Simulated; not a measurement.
Be₂SO₃

```xyz
6
Lattice="2.4646 0.0000 0.0000 0.0000 2.4646 0.0000 0.0000 0.0000 8.9266" Properties=species:S:1:pos:R:3 pbc="T T T"
Be    0.0000    0.0000    2.5447
Be    0.0000    0.0000    6.3819
S     0.0000    0.0000    0.0000
O     1.2323    1.2323    2.6086
O     1.2323    1.2323    4.4633
O     1.2323    1.2323    6.3180
```

Space group P4/mmm; a structure generated by program, which may or may not match a known phase; spin-polarised.

Computed with an electronic-structure code, DFT PBE, scalar-relativistic, plane waves, PAW.

Core electrons are frozen (PAW), and the valence fields are smoothed inside the atomic spheres.

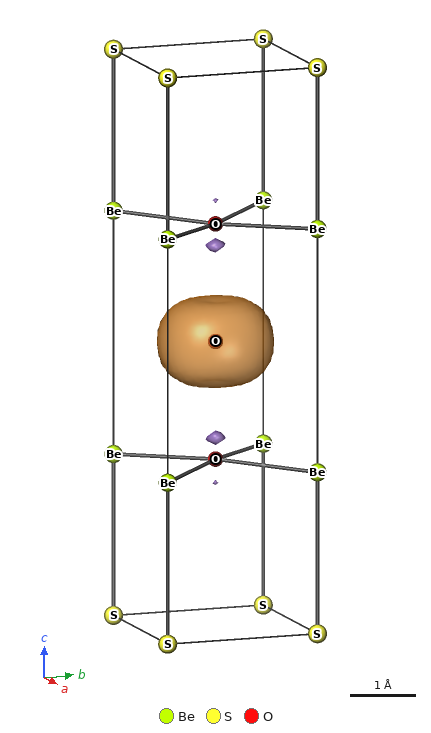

Figure 1. Isosurfaces of the spin density at +0.03 (orange) and −0.03 e/Å³ (purple), seen slightly off an axis. Sticks mark near contacts.

**Where is the spin, and how is it ordered?**

The spin density sits on O: +0.4 μB in one cell of 6 atoms: parallel moments, as they must be, since the calculation's own cell holds one magnetic site. The cell of the calculation (6 atoms) carries 0.4 μB of net spin moment.

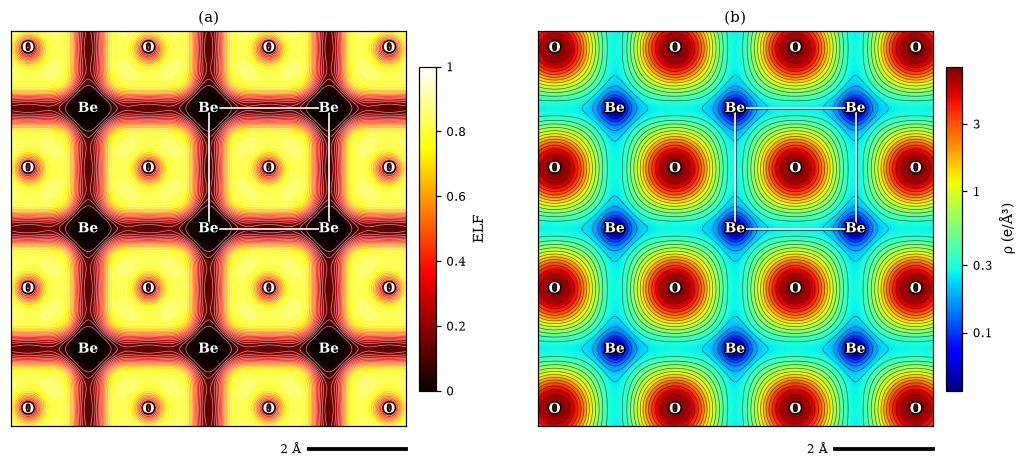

Figure 2. (a) ELF; (b) valence electron density on the (001) plane of the conventional cell.

**What does the map show?**

Atoms in the plane: Be and O.
Be–O (1.74 Å): the density is about 0.73 e/Å³ at the midpoint; the ELF peaks at about 0.85 in the valence shell of O, 0.6 Å from its nucleus, and is about 0.80 at the midpoint.
Between the atoms the lowest density in this plane is 0.25 e/Å³.

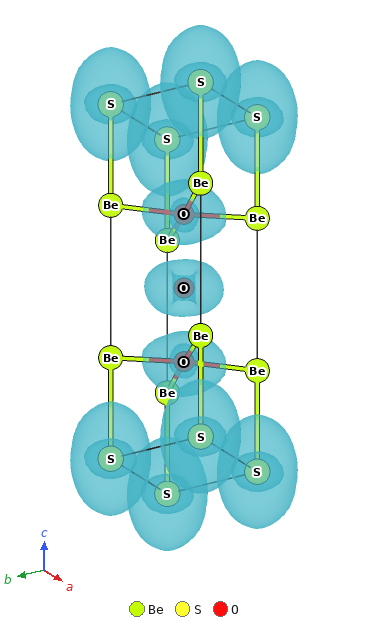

Figure 3. Isosurface of the electron localisation function at 0.7 (cyan), seen at an oblique angle. Only the valence region is drawn (cores and ρ < 0.01 e/Å³ removed). Sticks mark near contacts.

**Identify the bonds, lone pairs and shells in this picture.**

The surface consists of three regions wrapped around O (the valence shell of each) and one region wrapped around S (its valence shell), counted in one cell of 6 atoms. Regions shared between cells count once. Profiles from the grid: Be–S (2.54 Å): the ELF peaks at about 0.95 in the valence shell of S, 0.9 Å from its nucleus, and is about 0.85 at the midpoint.

**Does the calculation give a band gap?**

It is metallic or semimetallic at this level of theory: no gap opens.

**Which way does charge flow, and how much by Bader's partition?**

Electrons move from Be towards O. Bader charges: Be +1.75, S −0.31 and O −1.43 to −0.34 e.

Time and hardware: the run behind this (6 atoms in its input, 2 SCF iterations) took 2.5 min (wall time) on one thread of Intel Xeon at 2.5 GHz (Skylake/Cascade Lake), with a peak memory of 0.57 GiB. The command was `dft run input.yaml --threads 1 --pin off --max-ram 2560MiB --backend cpu --events-out ev --progress --plain --runs-dir out`. The host was shared with other jobs. The program was a development build.
